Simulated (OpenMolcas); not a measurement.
**Cr³⁺: multiconfigurational calculation**

- system: Cr³⁺, among 5 point charges of −0.75 e at 1.84 Å, trigonal bipyramid (D3h), axial distortion 1.17, whose field is part of the energies.
- method: state-averaged CASSCF, active space 3 electrons in the shell 3d, basis ANO-RCC-VDZP, DKH2 scalar Hamiltonian, spin-orbit coupling by RASSI with atomic mean-field integrals (OpenMolcas)

Input file:
```
&GATEWAY
Coord
1

Cr 0.0 0.0 0.0
Basis=ANO-RCC-VDZP
Group=NoSym
NoMove
AngMom=0.0 0.0 0.0
AMFI
XField
5 Angstrom 0
1.840000 0.000000 0.000000 -0.750000
-0.920000 1.593487 0.000000 -0.750000
-0.920000 -1.593487 0.000000 -0.750000
0.000000 0.000000 2.152800 -0.750000
0.000000 0.000000 -2.152800 -0.750000
&SEWARD
&RASSCF
FileOrb=start.orb
Symmetry=1
Spin=4
nActEl=3 0 0
Inactive=9
Ras2=5
CIRoot=10 10 1
SDav=10
CIMx=300
Iter=120 100
PrWF=0.3
OrbListing=Nothing
MaxOrb=0
>>> COPY $Project.JobIph JOB001
&RASSCF
FileOrb=start.orb
Symmetry=1
Spin=2
nActEl=3 0 0
Inactive=9
Ras2=5
CIRoot=40 40 1
SDav=40
CIMx=300
Iter=120 100
PrWF=0.3
OrbListing=Nothing
MaxOrb=0
>>> COPY $Project.JobIph JOB002
&RASSI
NrOfJobIphs=2 10 40
1 2 3 4 5 6 7 8 9 10
1 2 3 4 5 6 7 8 9 10 11 12 13 14 15 16 17 18 19 20 21 22 23 24 25 26 27
28 29 30 31 32 33 34 35 36 37 38 39 40
IphNames
JOB001
JOB002
EJob
SpinOrbit
DIPRint=1.0
SOCoupling=1000.0
Subsets=2
Property=9
'ANGMOM' 1 'ANGMOM' 2 'ANGMOM' 3 'MLTPL  1' 1 'MLTPL  1' 2 'MLTPL  1' 3
'AMFI' 1 'AMFI' 2 'AMFI' 3
SOProperty=3
'ANGMOM' 1 'ANGMOM' 2 'ANGMOM' 3
```

The file start.orb holds starting orbitals from an earlier step. A driver script formed the levels outside the program, from RASSI's spin-orbit matrix and the active-space energies, averaged over the components of each term or state.

Command:
```bash
OMP_NUM_THREADS=1 MOLCAS_MEM=1689 MOLCAS_PROJECT=a pymolcas a.inp > a.log  # once for each step of the input, in one work folder
```

The program's output (extracts):
```
--- SEWARD ---
Basis set label: CR.ANO-RCC...5S4P2D1F.

      Electronic valence basis set:
      ------------------
      Associated Effective Charge  24.000000 au
      Associated Actual Charge     24.000000 au
      Nuclear Model: Point charge

      Shell  nPrim  nBasis  Cartesian Spherical Contaminant
         s      21       5        X
         p      15       4        X
         d      10       2                 X
         f       6       1                 X
                  Relativistic Douglas-Kroll-Hess integrals:
                    - DKH order of Hamiltonian: 2
                    - DKH order of Properties : 0
                  Atomic mean-field integrals
--- RASSCF ---
Wave function specifications:
      -----------------------------

      Number of closed shell electrons          18
      Number of electrons in active shells       3
      Max number of holes in RAS1 space          0
      Max nr of electrons in RAS3 space          0
      Number of inactive orbitals                9
      Number of active orbitals                  5
      Number of secondary orbitals              20
      Spin quantum number                      1.5
      State symmetry                             1
Orbital specifications:
      -----------------------

      Symmetry species                           1
                                                 a
      Frozen orbitals                            0
      Inactive orbitals                          9
      Active orbitals                            5
      RAS1 orbitals                              0
      RAS2 orbitals                              5
      RAS3 orbitals                              0
      Secondary orbitals                        20
      Deleted orbitals                           0
      Number of basis functions                 34
      Number of CSFs                            10
      Number of root(s) required                10
      Iter CI   SX   CI       RASSCF       Energy    max ROT     max BLB   max BLB  Level Ln srch  Step   QN
          iter iter root      energy       change     param      element    value   shift minimum  type update
 Nr of preliminary CI iterations:   1
      Total energies have been shifted. Add                -1000.00 au
        1   1    7    0   -50.53554828    0.00E+00  -2.27E-01*   7  20 1 -3.81E-01*  0.00   0.00    SX    NO
        2   1    7    0   -50.75818142   -2.23E-01* -5.72E-02    9  22 1  2.25E-01*  0.29   0.00    SX    NO
        3   1    7    0   -50.78153346   -2.34E-02* -2.86E-02    7  20 1 -5.47E-02*  0.17   0.00    SX    NO
        4   1    6    0   -50.78421751   -2.68E-03* -1.11E-02    9  22 1  2.87E-02*  0.22   0.00    SX    NO
        5   1    6    0   -50.78473094   -5.13E-04*  3.40E-03    7  20 1 -1.12E-02*  0.20   0.71    QN   YES
        6   1    5    0   -50.78483875   -1.08E-04*  6.49E-05    3  20 1  1.02E-04*  0.20   1.01    QN   YES
        7   1    4    0   -50.78483878   -2.84E-08* -9.91E-06    7  14 1  2.88E-05   0.20   1.16    QN   YES
        8   1    3    0   -50.78483878   -1.22E-09   2.20E-06    7  14 1  6.15E-06   0.20   1.10    QN   YES
      Convergence after  8 iterations
        9   1    3    0   -50.78483878   -3.73E-11   2.20E-06    8  10 1 -1.09E-06   0.20   1.10    QN   YES
      Natural orbitals and occupation numbers for root  1
      sym 1:   1.000000   1.000000  -0.000000   1.000000   0.000000
      Natural orbitals and occupation numbers for root  2
      sym 1:   0.000000   1.000000   0.000000   1.000000   1.000000
      Natural orbitals and occupation numbers for root  3
      sym 1:   0.701724   0.298276   1.000000   0.701724   0.298276
::    RASSCF root number  1 Total energy:  -1050.81384966
::    RASSCF root number  2 Total energy:  -1050.81384966
::    RASSCF root number  3 Total energy:  -1050.80749922
::    RASSCF root number  4 Total energy:  -1050.80749922
::    RASSCF root number  5 Total energy:  -1050.80719944
::    RASSCF root number  6 Total energy:  -1050.80719928
::    RASSCF root number  7 Total energy:  -1050.80392531
::    RASSCF root number  8 Total energy:  -1050.73101544
::    RASSCF root number  9 Total energy:  -1050.72817529
::    RASSCF root number 10 Total energy:  -1050.72817529
--- RASSCF ---
Wave function specifications:
      -----------------------------

      Number of closed shell electrons          18
      Number of electrons in active shells       3
      Max number of holes in RAS1 space          0
      Max nr of electrons in RAS3 space          0
      Number of inactive orbitals                9
      Number of active orbitals                  5
      Number of secondary orbitals              20
      Spin quantum number                      0.5
      State symmetry                             1
Orbital specifications:
      -----------------------

      Symmetry species                           1
                                                 a
      Frozen orbitals                            0
      Inactive orbitals                          9
      Active orbitals                            5
      RAS1 orbitals                              0
      RAS2 orbitals                              5
      RAS3 orbitals                              0
      Secondary orbitals                        20
      Deleted orbitals                           0
      Number of basis functions                 34
      Number of CSFs                            40
      Number of root(s) required                40
      Iter CI   SX   CI       RASSCF       Energy    max ROT     max BLB   max BLB  Level Ln srch  Step   QN
          iter iter root      energy       change     param      element    value   shift minimum  type update
 Nr of preliminary CI iterations:   1
      Total energies have been shifted. Add                -1000.00 au
        1   1    6    0   -50.66923784    0.00E+00  -1.72E-02   11  24 1 -1.35E-02*  0.20   0.00    SX    NO
        2   1    6    0   -50.67023030   -9.92E-04* -3.16E-03    9  20 1 -1.49E-02*  0.18   0.00    SX    NO
        3   1    6    0   -50.67032642   -9.61E-05*  2.23E-03    9  20 1  3.84E-03*  0.19   0.00    SX    NO
        4   1    6    0   -50.67034178   -1.54E-05* -8.12E-04    9  20 1 -2.18E-03*  0.19   0.00    SX    NO
        5   1    5    0   -50.67034458   -2.81E-06* -2.70E-04    9  20 1  8.63E-04*  0.19   0.70    QN   YES
        6   1    4    0   -50.67034525   -6.64E-07* -5.35E-06    6  16 1 -1.35E-05   0.19   1.00    QN   YES
        7   1    3    0   -50.67034525   -2.88E-10   1.09E-06    6  16 1 -3.19E-06   0.19   1.24    QN   YES
      Convergence after  7 iterations
        8   1    3    0   -50.67034525   -1.05E-11   1.09E-06    9  14 1 -1.51E-07   0.19   1.24    QN   YES
      Natural orbitals and occupation numbers for root  1
      sym 1:   0.451335   0.819115   0.459100   0.819115   0.451335
      Natural orbitals and occupation numbers for root  2
      sym 1:   0.475658   0.727347   0.575976   0.880009   0.341011
      Natural orbitals and occupation numbers for root  3
      sym 1:   0.476096   0.880009   0.340825   0.727347   0.575724
::    RASSCF root number  1 Total energy:  -1050.73064561
::    RASSCF root number  2 Total energy:  -1050.72999864
::    RASSCF root number  3 Total energy:  -1050.72999864
::    RASSCF root number  4 Total energy:  -1050.72987865
::    RASSCF root number  5 Total energy:  -1050.72987865
::    RASSCF root number  6 Total energy:  -1050.72884078
::    RASSCF root number  7 Total energy:  -1050.72884078
::    RASSCF root number  8 Total energy:  -1050.72657029
::    RASSCF root number  9 Total energy:  -1050.72652579
::    RASSCF root number 10 Total energy:  -1050.70737923
::    RASSCF root number 11 Total energy:  -1050.70656220
::    RASSCF root number 12 Total energy:  -1050.70656220
::    RASSCF root number 13 Total energy:  -1050.70407727
::    RASSCF root number 14 Total energy:  -1050.70407727
::    RASSCF root number 15 Total energy:  -1050.70125686
::    RASSCF root number 16 Total energy:  -1050.70125686
::    RASSCF root number 17 Total energy:  -1050.70097479
::    RASSCF root number 18 Total energy:  -1050.70095204
::    RASSCF root number 19 Total energy:  -1050.70046268
::    RASSCF root number 20 Total energy:  -1050.70046268
::    RASSCF root number 21 Total energy:  -1050.69959776
::    RASSCF root number 22 Total energy:  -1050.69847304
::    RASSCF root number 23 Total energy:  -1050.69847304
::    RASSCF root number 24 Total energy:  -1050.69237155
::    RASSCF root number 25 Total energy:  -1050.69237155
::    RASSCF root number 26 Total energy:  -1050.69132532
::    RASSCF root number 27 Total energy:  -1050.69132532
::    RASSCF root number 28 Total energy:  -1050.69063168
::    RASSCF root number 29 Total energy:  -1050.62532015
::    RASSCF root number 30 Total energy:  -1050.62532015
--- RASSI ---
SPIN-FREE ENERGIES:
  (Shifted by EMIN (a.u.) =      -1050.8138496605)

 SF State       Relative EMIN(au)   Rel lowest level(eV)    D:o, cm**(-1)      L_eff

     1             0.0000000000        0.0000000000              0.0000         3.0
     2             0.0000000026        0.0000000717              0.0006         3.0
     3             0.0063504364        0.1728041788           1393.7597         3.0
     4             0.0063504372        0.1728041995           1393.7599         3.0
     5             0.0066502161        0.1809615982           1459.5537         3.0
     6             0.0066503819        0.1809661099           1459.5901         3.0
     7             0.0099243506        0.2700553362           2178.1432         3.0
     8             0.0828342241        2.2540340673          18180.0108         1.0
    11             0.0832040524        2.2640976068          18261.1787         4.0
    12             0.0838510234        2.2817025856          18403.1725         4.0
    13             0.0838510234        2.2817025856          18403.1725         4.0
    14             0.0839710093        2.2849675685          18429.5063         4.0
    15             0.0839710093        2.2849675685          18429.5063         4.0
    16             0.0850088813        2.3132095028          18657.2929         4.0
    17             0.0850088828        2.3132095437          18657.2932         4.0
     9             0.0856743690        2.3313183458          18803.3506         1.0
    10             0.0856743703        2.3313183816          18803.3508         1.0
    18             0.0872793695        2.3749926344          19155.6074         4.0
    19             0.0873238746        2.3762036799          19165.3752         4.0
    20             0.1064704258        2.8972078799          23367.5575         4.2
    21             0.1072874620        2.9194405691          23546.8762         4.0
    22             0.1072874620        2.9194405691          23546.8762         4.0
    23             0.1097723924        2.9870589701          24092.2554         4.7
    24             0.1097723937        2.9870590047          24092.2556         4.7
    25             0.1125928024        3.0638062338          24711.2638         5.0
    26             0.1125928024        3.0638062338          24711.2638         5.0
    27             0.1128748701        3.0714816881          24773.1705         5.0
    28             0.1128976212        3.0721007778          24778.1638         5.0
    29             0.1133869793        3.0854168895          24885.5655         2.8
    30             0.1133869793        3.0854168895          24885.5655         2.8
    31             0.1142518993        3.1089525611          25075.3935         2.7
    32             0.1153766241        3.1395578830          25322.2420         5.0
    33             0.1153766241        3.1395578830          25322.2420         5.0
    34             0.1214781116        3.3055878165          26661.3638         2.2
    35             0.1214781124        3.3055878366          26661.3639         2.2
    36             0.1225243391        3.3340571168          26890.9842         2.6
    37             0.1225243401        3.3340571431          26890.9844         2.6
    38             0.1232179827        3.3529321187          27043.2213         2.0
    39             0.1885295116        5.1301493592          41377.4451         3.0
    40             0.1885295116        5.1301493592          41377.4451         3.0
Eigenvalues of complex Hamiltonian:
   -----------------------------------
  (Shifted by EMIN (a.u.) =      -1050.8138496605)

 SO State       Relative EMIN(au)   Rel lowest level(eV)    D:o, cm**(-1)     J-value

     1            -0.0016272051        0.0000000000              0.0000         2.3
     2            -0.0016272051        0.0000000000              0.0000         2.3
     3            -0.0009628910        0.0180769066            145.8001         2.3
     4            -0.0009628910        0.0180769066            145.8001         2.3
     5            -0.0000140278        0.0438967900            354.0515         2.3
     6            -0.0000140278        0.0438967900            354.0515         2.3
     7             0.0011829969        0.0764694914            616.7680         2.4
     8             0.0011829969        0.0764694914            616.7680         2.4
     9             0.0046961796        0.1720680615           1387.8225         2.0
    10             0.0046961796        0.1720680615           1387.8225         2.0
    11             0.0049881330        0.1800125199           1451.8989         2.3
    12             0.0049881330        0.1800125199           1451.8989         2.3
    13             0.0060206623        0.2081090722           1678.5129         3.3
    14             0.0060206623        0.2081090722           1678.5129         3.3
    15             0.0061104661        0.2105527578           1698.2225         2.4
    16             0.0061104661        0.2105527578           1698.2225         2.4
    17             0.0063394716        0.2167843147           1748.4834         3.1
    18             0.0063394716        0.2167843147           1748.4834         3.1
    19             0.0072586665        0.2417968820           1950.2234         3.4
    20             0.0072586665        0.2417968820           1950.2234         3.4
    21             0.0074508272        0.2470258420           1992.3978         2.3
    22             0.0074508272        0.2470258420           1992.3978         2.3
    23             0.0086428868        0.2794634354           2254.0246         1.7
    24             0.0086428868        0.2794634354           2254.0246         1.7
    25             0.0103900238        0.3270054548           2637.4769         3.7
    26             0.0103900238        0.3270054548           2637.4769         3.7
    27             0.0107730631        0.3374284854           2721.5443         4.2
    28             0.0107730631        0.3374284854           2721.5443         4.2
    29             0.0823892739        2.2862048591          18439.4857         2.8
    30             0.0823892739        2.2862048591          18439.4857         2.8
    31             0.0824919429        2.2889986254          18462.0190         1.3
    32             0.0824919429        2.2889986254          18462.0190         1.3
    33             0.0825095008        2.2894764005          18465.8725         2.5
    34             0.0825095008        2.2894764005          18465.8725         2.5
    35             0.0828948977        2.2999635835          18550.4573         1.8
    36             0.0828948977        2.2999635835          18550.4573         1.8
    37             0.0832927108        2.3107886300          18637.7672         3.4
    38             0.0832927108        2.3107886300          18637.7672         3.4
    39             0.0845575740        2.3452073121          18915.3726         4.2
    40             0.0845575740        2.3452073121          18915.3726         4.2
    41             0.0848743947        2.3538284409          18984.9067         1.7
Weights of the five most important spin-orbit-free states for each spin-orbit state.

 SO State  Total energy (au)           Spin-free states, spin, and weights
 -------------------------------------------------------------------------------------------------------
    1        -0.001627       1 1.5  0.4856    2 1.5  0.4856    3 1.5  0.0139    4 1.5  0.0139    7 1.5  0.0006
    2        -0.001627       1 1.5  0.4856    2 1.5  0.4856    3 1.5  0.0139    4 1.5  0.0139    7 1.5  0.0006
    3        -0.000963       1 1.5  0.4662    2 1.5  0.4662    3 1.5  0.0182    4 1.5  0.0182    5 1.5  0.0151
    4        -0.000963       1 1.5  0.4662    2 1.5  0.4662    3 1.5  0.0182    4 1.5  0.0182    5 1.5  0.0151
    5        -0.000014       2 1.5  0.4685    1 1.5  0.4685    5 1.5  0.0167    6 1.5  0.0167    3 1.5  0.0146
    6        -0.000014       2 1.5  0.4685    1 1.5  0.4685    5 1.5  0.0167    6 1.5  0.0167    3 1.5  0.0146
    7         0.001183       2 1.5  0.4879    1 1.5  0.4879    5 1.5  0.0119    6 1.5  0.0119   18 0.5  0.0002
    8         0.001183       2 1.5  0.4879    1 1.5  0.4879    5 1.5  0.0119    6 1.5  0.0119   18 0.5  0.0002
    9         0.004696       5 1.5  0.4787    6 1.5  0.4787    1 1.5  0.0109    2 1.5  0.0109    3 1.5  0.0095
   10         0.004696       5 1.5  0.4787    6 1.5  0.4787    1 1.5  0.0109    2 1.5  0.0109    3 1.5  0.0095
   11         0.004988       3 1.5  0.4270    4 1.5  0.4270    7 1.5  0.1374    1 1.5  0.0040    2 1.5  0.0040
   12         0.004988       3 1.5  0.4270    4 1.5  0.4270    7 1.5  0.1374    1 1.5  0.0040    2 1.5  0.0040
```

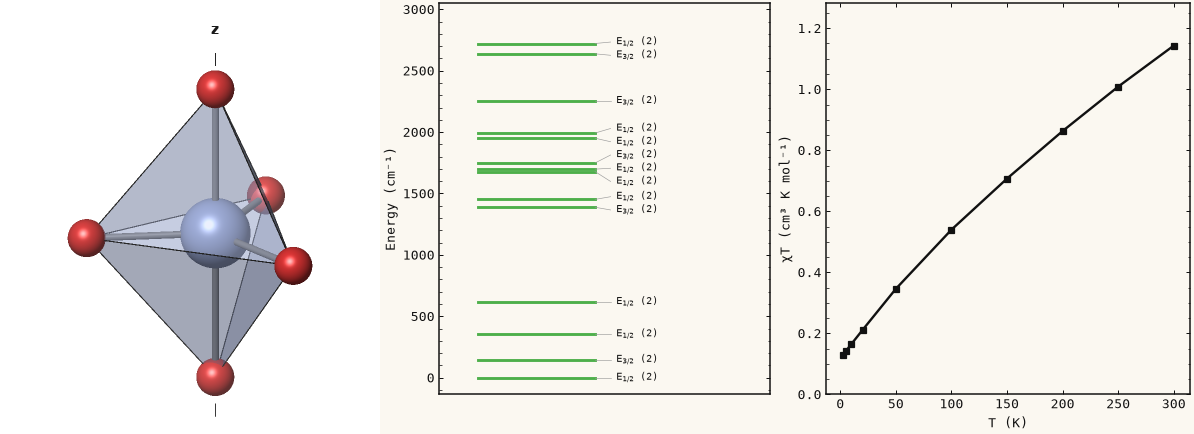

Cr³⁺ (3d³) among 5 point charges of −0.75 e at 1.84 Å, arranged as: trigonal bipyramid (D3h), axial distortion 1.17, with its levels and susceptibility. Labels give the representation in O, Td, D4 or D3 as the site allows (double group for half-integer spin) where it could be assigned and, in brackets, the degeneracy; spin-free states, where drawn, share the zero of the spin-orbit levels. Powder susceptibility by Van Vleck's formula. The ground level is E₁/₂, a Kramers doublet, 100 % from states of spin multiplicity 4. Its principal g values are 0.05, 0.05 and 1.95, easy-axis. The next level lies at 146 cm⁻¹ (E₃/₂). χT is 0.128 cm³ K mol⁻¹ at 2 K and 1.14 at 300 K, an effective moment of 3.02 μB.

Results in brief:

- outcome: converged
- energy of the lowest spin-free term: −1050.81385 hartree
- energy of the lowest spin-orbit level: −1050.81548 hartree
- largest spread among components of a term: 0.0 cm⁻¹
- hardware: 1 thread of Arm Neoverse V1, 24 GiB of memory available, shared host
- wall time: 11 s

Remarks:

Without dynamic correlation the splittings between terms come out too large, often by 20 to 50 %. To bear in mind: point charges lack covalency, field too small at true ligand charges.
